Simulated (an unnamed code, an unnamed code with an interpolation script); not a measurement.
# K2PdBr4 (P4/mmm): quasiparticle bands by Wannier interpolation

Aim: the G0W0 bands of K2PdBr4 (P4/mmm) along the symmetry lines, with the gap off the mesh.

Main program and level: unnamed code; LDA, Wannier functions and G0W0, plane waves, PAW.

### Step 1. The structure

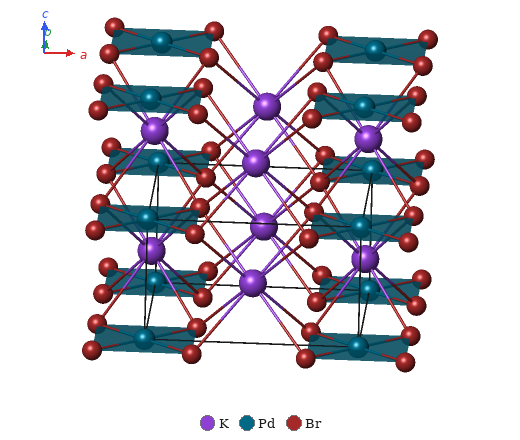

The cell as given, slightly off an axis (potassium purple, palladium blue, bromine red). 1×1×2 cells are drawn. Some periodic images of atoms are drawn too.

Coordinates:

```cif
data_structure
_symmetry_space_group_name_H-M 'P4/mmm'
_symmetry_Int_Tables_number 123
_cell_length_a 7.4090
_cell_length_b 7.4090
_cell_length_c 4.3090
_cell_angle_alpha 90.000
_cell_angle_beta 90.000
_cell_angle_gamma 90.000
_cell_volume 236.54
loop_
_atom_site_label
_atom_site_type_symbol
_atom_site_symmetry_multiplicity
_atom_site_Wyckoff_symbol
_atom_site_fract_x
_atom_site_fract_y
_atom_site_fract_z
_atom_site_occupancy
K1 K 2 e 0.50000 0.00000 0.50000 1
Pd1 Pd 1 a 0.00000 0.00000 0.00000 1
Br1 Br 4 j 0.23323 0.23323 0.00000 1
```

The cell and positions come from the Crystallography Open Database and are kept as given unless a step says otherwise.

### Step 2. LDA bands

The cheap functional maps the bands first; the places of the edges decide which points the dearer methods must see.

This step: DFT, LDA, plane waves, PAW; PAW set soft_1.

input.yaml reads:

```yaml
crystal:
  lattice:
    - [7.409, 0.0, 0.0]
    - [0.0, 7.409, 0.0]
    - [0.0, 0.0, 4.309]
  atoms:
    - { symbol: K, position: [0.5, 0.0, 0.5] }
    - { symbol: K, position: [0.0, 0.5, 0.5] }
    - { symbol: Pd, position: [0.0, 0.0, 0.0] }
    - { symbol: Br, position: [0.23323, 0.23323, 0.0] }
    - { symbol: Br, position: [0.76677, 0.23323, 0.0] }
    - { symbol: Br, position: [0.76677, 0.76677, 0.0] }
    - { symbol: Br, position: [0.23323, 0.76677, 0.0] }
kpoints:
  mp_grid: { grid: [2, 2, 4] }
  band_path:
    path:
      - [[0.0, 0.0, 0.0], [0.0, 0.5, 0.0], [0.5, 0.5, 0.0], [0.0, 0.0, 0.0], [0.0, 0.0, 0.5], [0.0, 0.5, 0.5], [0.5, 0.5, 0.5], [0.0, 0.0, 0.5]]
      - [[0.0, 0.5, 0.0], [0.0, 0.5, 0.5]]
      - [[0.5, 0.5, 0.0], [0.5, 0.5, 0.5]]
    npoints: 10
hamiltonian:
  xc: lda
  pseudopotentials: { kind: paw, paw: { folder: soft_1 }, xc_functional: pbe }
scf:
  occupations: { method: fermi_dirac, width: 0.02 }
  n_extra_bands: 125
output:
  eigenvalues: true
  fatbands: true
  write_density: true
  write_potential: true
  elf: true
  volumetric_format: npy
```

Launch:

```bash
> dft run input.yaml --threads 8 --pin off --max-ram 18432MiB --backend cpu --events-out ev --progress --plain --runs-dir out
```

Numbers of over 12 decimals in the logs are rounded to 6 here.

What it wrote:

```text
scf.n_extra_bands = 125 over 32 filled bands (N_el = 64.0): the run solves 157 bands
Engine: dft, x86_64-unknown-linux-gnu
Pseudopotentials: kind: paw
Pseudopotential: K, paw, valence charge 9, recommended cutoff 420 eV (normal), soft_1/K.paw
Pseudopotential: Pd, paw, valence charge 18, recommended cutoff 420 eV (normal), soft_1/Pd.paw
Pseudopotential: Br, paw, valence charge 7, recommended cutoff 420 eV (normal), soft_1/Br.paw
Functional definition: SPW92
  exchange = slater_x
  correlation = pw_c
Crystal: 7 atoms, lattice volume = 236.535 Å³
Basis set: ecut = 420 eV, 4615 PW (Γ)
Bands: 157, of which v1, the nominal top of the filled ones, is band 32 counted from 1 (31 counted from 0)
Symmetry: 16 space group operations
Space group: P4/mmm (ITA 123), of the structure as read, at distance tolerance 6.2e-5 Å
k-points: 9 of 16
Non-local potential: K, projectors of the file, l = 0: 3, l = 1: 2, l = 2: 2
Non-local potential: Pd, projectors of the file, l = 0: 2, l = 1: 2, l = 2: 2, l = 3: 1
Non-local potential: Br, projectors of the file, l = 0: 2, l = 1: 2, l = 2: 2
PAW form: soft (Blöchl's): semilocal exchange-correlation on the pseudo side does not see the compensation charge
PAW frozen core: K, regenerated for the run's functional, and the local potential with it (the file was generated under x = pbe(κ = 0.804, μ = 0.219515), c = pbe(β = 0.066725))
PAW frozen core: Pd, regenerated for the run's functional, and the local potential with it (the file was generated under x = pbe(κ = 0.804, μ = 0.219515), c = pbe(β = 0.066725))
PAW frozen core: Br, regenerated for the run's functional, and the local potential with it (the file was generated under x = pbe(κ = 0.804, μ = 0.219515), c = pbe(β = 0.066725))
PAW one-centre angular grid: K, 110 points (default); XC on 64 Gauss nodes
PAW one-centre angular grid: Pd, 590 points (default); XC on 64 Gauss nodes
PAW one-centre angular grid: Br, 110 points (default); XC on 64 Gauss nodes
Initial density: superposition of atomic densities (chi_scale 0.1, normalization cell, long waves kept (reshape's long-wave potential 0.00 eV rms))
Initial wavefunctions: pseudopotential atomic-orbital guess
Functional: x = slater, c = lda
SCF iter   1: F=—  HF=-20625.273497 eV  |F-HF|=—  |Δ(HF+E_count)|=         —  Δρ=6.60e-2  dr2=1.70e1  ethr=3.10e-3  ⟨swp⟩=5.1  Hψ=6436  notcnv=0  defer=652
preconditioner: auto → Resta (q_TF=auto, 2.194 Å⁻¹)  ε∞=1.4  [insulator: Δε(μ)=1.010 eV  Ē_g=23.812 eV  σ=0.020 eV  W_gap=1.00  n_scr=38 (ndim 8)  ℏωp=15.3 eV  f_vac=0.082  D(μ)=0.00/eV (n_scr^D=0)  ε∞_Penn≈1.4]
SCF iter   2: F=—  HF=-20623.765889 eV  |F-HF|=—  |Δ(HF+E_count)|=    1.51e0  Δρ=6.38e-2  dr2=1.51e1  ethr=3.10e-3  ⟨swp⟩=3.0  Hψ=2010  notcnv=0  defer=1067
SCF iter   3: F=—  HF=-20620.763061 eV  |F-HF|=—  |Δ(HF+E_count)|=    3.00e0  Δρ=1.46e-2  dr2=4.98e-1  ethr=3.10e-3  ⟨swp⟩=2.6  Hψ=1997  notcnv=0  defer=1059
SCF iter   4: F=—  HF=-20620.551932 eV  |F-HF|=—  |Δ(HF+E_count)|=   2.11e-1  Δρ=4.76e-3  dr2=4.69e-2  ethr=7.78e-4  ⟨swp⟩=1.6  Hψ=1643  notcnv=0  defer=1063
SCF iter   5: F=—  HF=-20620.535111 eV  |F-HF|=—  |Δ(HF+E_count)|=   1.68e-2  Δρ=9.22e-4  dr2=2.62e-3  ethr=7.32e-5  ⟨swp⟩=2.4  Hψ=560  notcnv=0  defer=1063
SCF iter   6: F=—  HF=-20620.534822 eV  |F-HF|=—  |Δ(HF+E_count)|=   2.89e-4  Δρ=1.66e-4  dr2=1.33e-4  ethr=4.09e-6  ⟨swp⟩=2.0  Hψ=499  notcnv=0  defer=1063
SCF iter   7: F=—  HF=-20620.534849 eV  |F-HF|=—  |Δ(HF+E_count)|=   2.73e-5  Δρ=7.08e-5  dr2=1.76e-5  ethr=2.08e-7  ⟨swp⟩=2.2  Hψ=599  notcnv=0  defer=1063
SCF iter   8: F=—  HF=-20620.534572 eV  |F-HF|=—  |Δ(HF+E_count)|=   2.78e-4  Δρ=1.39e-5  dr2=5.94e-7  ethr=2.75e-8  ⟨swp⟩=1.3  Hψ=1102  notcnv=0  defer=1063
SCF iter   9: F=-20620.534573 eV  HF=-20620.534573 eV  |F-HF|=8.81e-9  |Δ(HF+E_count)|=   7.38e-7  Δρ=3.13e-6  dr2=2.41e-8  ethr=1.56e-10  ⟨swp⟩=14.2  Hψ=11573  notcnv=0
SCF 1 converged in 9 iterations: F = -20620.534573 eV  dr2 = 2.41e-8
[...]
NSCF: frozen V_eff on 93 k-points
SCF converged after 9 iterations
Free energy (F): -20620.534573 eV
Harris-Foulkes:  -20620.534573 eV  (|F-HF|=8.81e-9)
Internal energy: -20620.534573 eV  (E = F + TS)
E sigma→0 (E₀):  -20620.534573 eV
Fermi energy:    2.954189 eV
--- Per-component energies (eV) ---
  E_band       = -735.076832
  E_kinetic    = 1484.656780
  E_local      = -6713.663673  (includes V_loc(G=0)·N_el)
  E_nonlocal   = 621.225937
  E_hartree    = 2664.540945
  E_xc         = -1182.374476
  E_vxc        = -940.102454  (∫ρ·V_xc dr)
  E_paw        = -14075.528140  (= ΣΔE_a)
  E_vpaw       = -516.270507  (= ΣTr[D̂ρ^β])
  E_aug_tail   = 0.000186  (compensation charges beyond the density's cutoff)
  E_ewald      = -3421.413911
  E_core_change = 2.021780  (= ΣΔE_core)
  E_smearing   = -0.000000  (= −TS)
  E_closure    = -0.000000  (closes the sum)
  Σ components = -20620.534573   (vs F -20620.534573, Δ=0.00e0)
--- Band table (eV; the first three rows and the last of 9) ---
  k-point 0: bands = [... 28 lower, 1.5335, 1.9368, 2.3249, 2.3249, 4.4655, 5.8411, 7.1135, 8.5684, ... 121 higher]
  k-point 1: bands = [... 28 lower, 1.8694, 2.0002, 2.1619, 2.1619, 4.4898, 6.7469, 7.4663, 7.8161, ... 121 higher]
  k-point 2: bands = [... 28 lower, 2.0363, 2.0363, 2.0661, 2.1820, 4.5147, 6.3849, 7.9623, 8.1083, ... 121 higher]
  k-point 8: bands = [... 28 lower, 1.9543, 1.9543, 2.0438, 2.2614, 3.6551, 7.3007, 8.7972, 9.0831, ... 121 higher]
```

Elapsed: 18 s, on 8 threads of Intel Xeon at 2.60GHz (Ice Lake), shared host; peak memory 2.5 GiB; 2.3 min of CPU time.

The column dr2 measures how far the density is from self-consistency, as an energy; F and HF (Harris–Foulkes) agree once it is small.

This step gave:

```yaml
filled_bands: 32
gap: 1.081 eV
valence_top_at: X
conduction_bottom_at: M
least_direct_gap: 1.109 eV
```

The gap is indirect, with the least direct gap 0.03 eV higher.

Electronic bands along the path, in eV, zero at the top of the highest nominally filled band:

| point | band 29 | band 30 | band 31 | band 32 | band 33 | band 34 | band 35 | band 36 |
| --- | --- | --- | --- | --- | --- | --- | --- | --- |
| Γ | -0.87 | -0.47 | -0.08 | -0.08 | 2.06 | 3.44 | 4.71 | 6.16 |
| X | -0.84 | -0.65 | -0.11 | 0.00 | 1.70 | 4.63 | 4.71 | 5.84 |
| M | -0.81 | -0.29 | -0.03 | -0.03 | 1.08 | 5.36 | 5.36 | 5.51 |
| Γ | -0.87 | -0.47 | -0.08 | -0.08 | 2.06 | 3.44 | 4.71 | 6.16 |
| Z | -0.37 | -0.37 | -0.34 | -0.22 | 2.11 | 3.98 | 5.56 | 5.70 |
| R | -0.56 | -0.50 | -0.34 | -0.16 | 1.78 | 4.52 | 5.89 | 6.45 |
| A | -0.45 | -0.45 | -0.36 | -0.14 | 1.25 | 4.90 | 6.39 | 6.68 |
| Z | -0.37 | -0.37 | -0.34 | -0.22 | 2.11 | 3.98 | 5.56 | 5.70 |
| jump to X | -0.84 | -0.65 | -0.11 | 0.00 | 1.70 | 4.63 | 4.71 | 5.84 |
| R | -0.56 | -0.50 | -0.34 | -0.16 | 1.78 | 4.52 | 5.89 | 6.45 |
| jump to M | -0.81 | -0.29 | -0.03 | -0.03 | 1.08 | 5.36 | 5.36 | 5.51 |
| A | -0.45 | -0.45 | -0.36 | -0.14 | 1.25 | 4.90 | 6.39 | 6.68 |

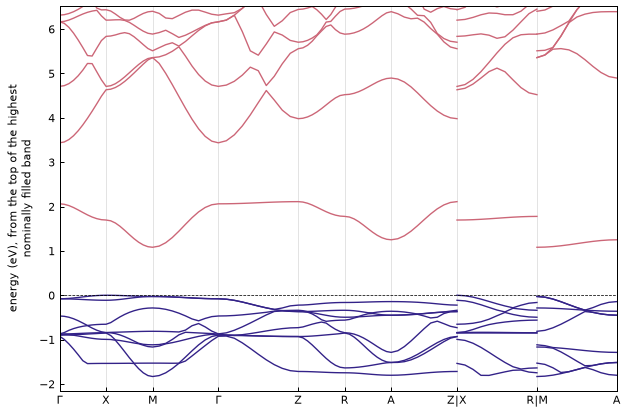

Electronic bands along the path; lines of filled and empty bands in two colours.

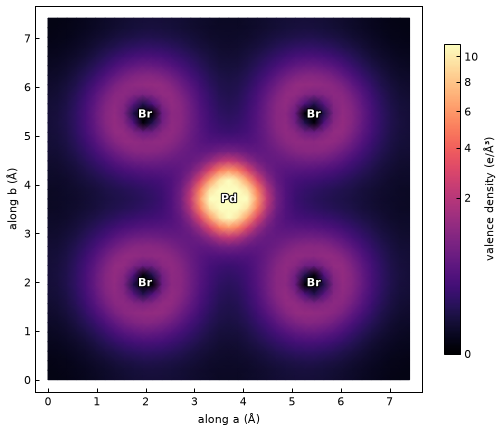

Valence density in the ab plane at fractional z = 0.000, with atoms of Pd and Br within 0.2 Å of it. It is the smooth field of the valence electrons, not physical close to the nuclei. The map starts off the cell's origin, so that atoms lie inside it. The colour scale is stretched toward low values.

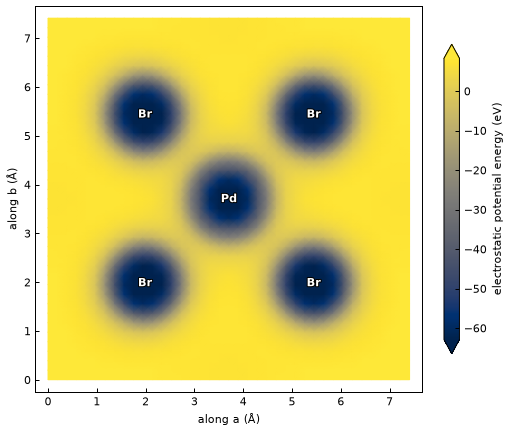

Electrostatic potential energy in the ab plane at fractional z = 0.000, with atoms of Pd and Br within 0.2 Å of it. With pseudopotentials it is smooth inside the atoms' cores, unlike the true potential. The map starts off the cell's origin, so that atoms lie inside it.

### Step 3. Wannier functions (Br:4p Pd:4d) on 4×4×8

Localised functions give a small Hamiltonian that interpolates between mesh points at no cost.

This step: maximally localised Wannier functions, LDA, plane waves, PAW; PAW set soft_1.

input.yaml, the sections that differ from step 2:

```yaml
kpoints:
  mp_grid: { grid: [2, 2, 4] }
scf:
  occupations: { method: fixed }
  n_extra_bands: 125
output:
  wannier:
    kmesh: [4, 4, 8]
    projections: [{ species: Br, l: p, shell: 4 }, { species: Pd, l: d, shell: 4 }]
    minimise: true
    write_hr: true
    seedname: w
    conv_tol: 1.0e-06
    max_iter: 20000
    stability_check: false
    disentanglement:
      window: [-2.0, 6.99]
      frozen_window: [-2.0, 3.99]
      conv_tol: 1.0e-08
# crystal, hamiltonian: as in step 2
```

What it wrote:

```text
[...]
Crystal: 7 atoms, lattice volume = 236.535 Å³
Basis set: ecut = 420 eV, 4615 PW (Γ)
Bands: 157, of which v1, the nominal top of the filled ones, is band 32 counted from 1 (31 counted from 0)
Symmetry: 16 space group operations
[...]
k-points: 9 of 16
[...]
SCF iter   1: F=—  HF=-20625.274022 eV  |F-HF|=—  |Δ(HF+E_count)|=         —  Δρ=6.60e-2  dr2=1.71e1  ethr=3.10e-3  ⟨swp⟩=4.1  Hψ=5023  notcnv=0  defer=1068
[...]
SCF iter   9: F=-20620.534573 eV  HF=-20620.534573 eV  |F-HF|=2.42e-9  |Δ(HF+E_count)|=   7.44e-7  Δρ=3.61e-6  dr2=2.94e-8  ethr=1.56e-10  ⟨swp⟩=15.1  Hψ=12391  notcnv=0
SCF 1 converged in 9 iterations: F = -20620.534573 eV  dr2 = 2.94e-8
[...]
NSCF: frozen V_eff on 34 k-points
the Wannier pass solved 34 of the 128 points of its mesh, and has the states at the others by symmetry: states obtained by the crystal's operations at points that were solved too leave a residual of 6.93e-13 eV (read by the count's bands and the next), within 6.67e-6 eV
SCF converged after 9 iterations
Free energy (F): -20620.534573 eV
[...]
Internal energy: -20620.534573 eV  (E = F + TS)
E sigma→0 (E₀):  -20620.534573 eV
Fermi energy:    2.404432 eV
[...]
--- Band table (eV; the first three rows and the last of 9) ---
  k-point 0: bands = [... 28 lower, 1.5335, 1.9368, 2.3249, 2.3249, 4.4656, 5.8411, 7.1135, 8.5684, ... 121 higher]
  k-point 1: bands = [... 28 lower, 1.8694, 2.0002, 2.1619, 2.1619, 4.4898, 6.7469, 7.4663, 7.8161, ... 121 higher]
  k-point 2: bands = [... 28 lower, 2.0363, 2.0363, 2.0661, 2.1820, 4.5147, 6.3849, 7.9623, 8.1083, ... 121 higher]
  k-point 8: bands = [... 28 lower, 1.9543, 1.9543, 2.0438, 2.2614, 3.6551, 7.3007, 8.7972, 9.0831, ... 121 higher]
Wannier search: line search 1 of at most 20000: gauge-dependent spread (as the search counts it) 0.5382713 Å², largest recent change 7.2e-2 Å² against conv_tol 1.0e-6 Å², 0 stops escaped
```

Run time: 17 s. Hardware: 8 threads; peak memory 2.2 GiB; 2 min of CPU time.

w.win, one line in 2:

```text
! dft wannier90 interface
! states of the run's bands (counted from 1): 1-34
num_wann  = 17
conv_tol = 1e-6
dis_win_min = -2.0
dis_froz_min = -2.0
dis_num_iter = 10000
guiding_centres = true

Ang
                      0.0                    7.409                      0.0
end unit_cell_cart
begin atoms_frac
K                        0.0                      0.5                      0.5
Br                   0.23323                  0.23323                      0.0
Br                   0.76677                  0.76677                      0.0
end atoms_frac
mp_grid = 4 4 8
```

Numbers from this step:

```yaml
gauge_invariant_spread: 25.47 Å²
diagonal_spread: 6.92e-5 Å²
off_diagonal_spread: 0.4609 Å²
total_spread: 25.94 Å²
least_projectability: 0.8127
localisation_steps: 23
disentanglement_steps: 14
r_m_s_interpolation_error: 1.80e-4 eV
r_m_s_error_near_the_gap: 2.23e-4 eV
```

Near the gap the model misses directly solved bands by 0.2 meV r.m.s. and by 2 meV at most in the window tested. This tests the starting bands, not the corrections carried with them.

Wannier functions, by row:

| function | x (Å) | y (Å) | z (Å) | spread (Å²) | nearest atom | distance (Å) |
| --- | --- | --- | --- | --- | --- | --- |
| 1 | 1.714 | 1.714 | 0 | 1.756 | Br4 | 0.019 |
| 2 | 1.742 | 1.679 | 0 | 1.765 | Br4 | 0.051 |
| 3 | 1.679 | 1.742 | 0 | 1.765 | Br4 | 0.051 |
| 4 | 5.695 | 1.714 | 0 | 1.756 | Br5 | 0.019 |
| 5 | 5.667 | 1.679 | 0 | 1.765 | Br5 | 0.051 |
| 6 | 5.73 | 1.742 | 0 | 1.765 | Br5 | 0.051 |
| 7 | 5.695 | 5.695 | 0 | 1.756 | Br6 | 0.019 |
| 8 | 5.667 | 5.73 | 0 | 1.765 | Br6 | 0.051 |
| 9 | 5.73 | 5.667 | 0 | 1.765 | Br6 | 0.051 |
| 10 | 1.714 | 5.695 | 0 | 1.756 | Br7 | 0.019 |
| 11 | 1.742 | 5.73 | 0 | 1.765 | Br7 | 0.051 |
| 12 | 1.679 | 5.667 | 0 | 1.765 | Br7 | 0.051 |
| 13 | 0 | 0 | 0 | 1.057 | Pd3 | 0 |
| 14 | 0 | 0 | 0 | 0.864 | Pd3 | 0 |
| 15 | 0 | 0 | 0 | 0.864 | Pd3 | 0 |
| 16 | 0 | 0 | 0 | 0.882 | Pd3 | 0 |
| 17 | 0 | 0 | 0 | 1.124 | Pd3 | 0 |

Frozen up to 1.58 eV; above it the model need not follow the bands. Electronic bands along the path, in eV, zero at the valence-band top:

| point | band 29 | band 30 | band 31 | band 32 | band 33 |
| --- | --- | --- | --- | --- | --- |
| Γ | -0.87 | -0.47 | -0.08 | -0.08 | 2.06 |
| X | -0.84 | -0.65 | -0.11 | 0.00 | 1.70 |
| M | -0.81 | -0.29 | -0.03 | -0.03 | 1.08 |
| Γ | -0.87 | -0.47 | -0.08 | -0.08 | 2.06 |
| Z | -0.37 | -0.37 | -0.34 | -0.22 | 2.11 |
| R | -0.56 | -0.50 | -0.34 | -0.16 | 1.78 |
| A | -0.45 | -0.45 | -0.36 | -0.14 | 1.25 |
| Z | -0.37 | -0.37 | -0.34 | -0.22 | 2.11 |
| jump to X | -0.84 | -0.65 | -0.11 | 0.00 | 1.70 |
| R | -0.56 | -0.50 | -0.34 | -0.16 | 1.78 |
| jump to M | -0.81 | -0.29 | -0.03 | -0.03 | 1.08 |
| A | -0.45 | -0.45 | -0.36 | -0.14 | 1.25 |

The same for Kohn-Sham, solved directly:

| point | band 29 | band 30 | band 31 | band 32 | band 33 |
| --- | --- | --- | --- | --- | --- |
| Γ | -0.87 | -0.47 | -0.08 | -0.08 | 2.06 |
| X | -0.84 | -0.65 | -0.11 | 0.00 | 1.70 |
| M | -0.81 | -0.29 | -0.03 | -0.03 | 1.08 |
| Γ | -0.87 | -0.47 | -0.08 | -0.08 | 2.06 |
| Z | -0.37 | -0.37 | -0.34 | -0.22 | 2.11 |
| R | -0.56 | -0.50 | -0.34 | -0.16 | 1.78 |
| A | -0.45 | -0.45 | -0.36 | -0.14 | 1.25 |
| Z | -0.37 | -0.37 | -0.34 | -0.22 | 2.11 |
| X | -0.84 | -0.65 | -0.11 | 0.00 | 1.70 |
| R | -0.56 | -0.50 | -0.34 | -0.16 | 1.78 |
| M | -0.81 | -0.29 | -0.03 | -0.03 | 1.08 |
| A | -0.45 | -0.45 | -0.36 | -0.14 | 1.25 |

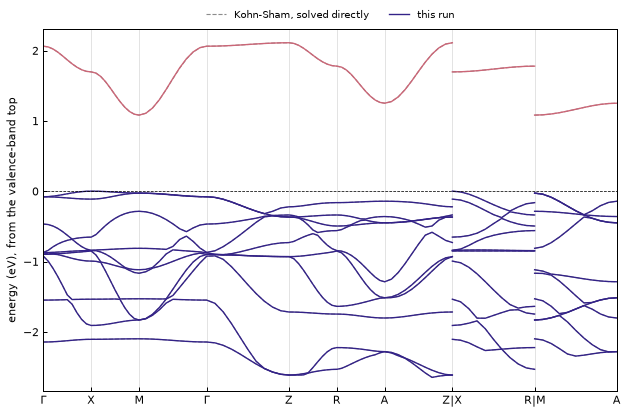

Electronic bands along the path; lines of filled and empty bands in two colours; dashed: Kohn-Sham, solved directly.

[end of part 1 of 2]

[Paths, hosts, dates, memory and timing lines, banners, echoed tables and standing remarks are left out of the program output.]

[Logs are printed without paths, hosts, clocks, repeated set-up lines and the standing remarks that a program may print on its own settings, such as how far it seeks lower states.]

[Runs of the session that timed out or met a known fault of the program may be left out.]

[Hosts, paths, dates, database ids (printed as entryN), source tags and the programs' standing remarks are cut or masked in the printed files.]
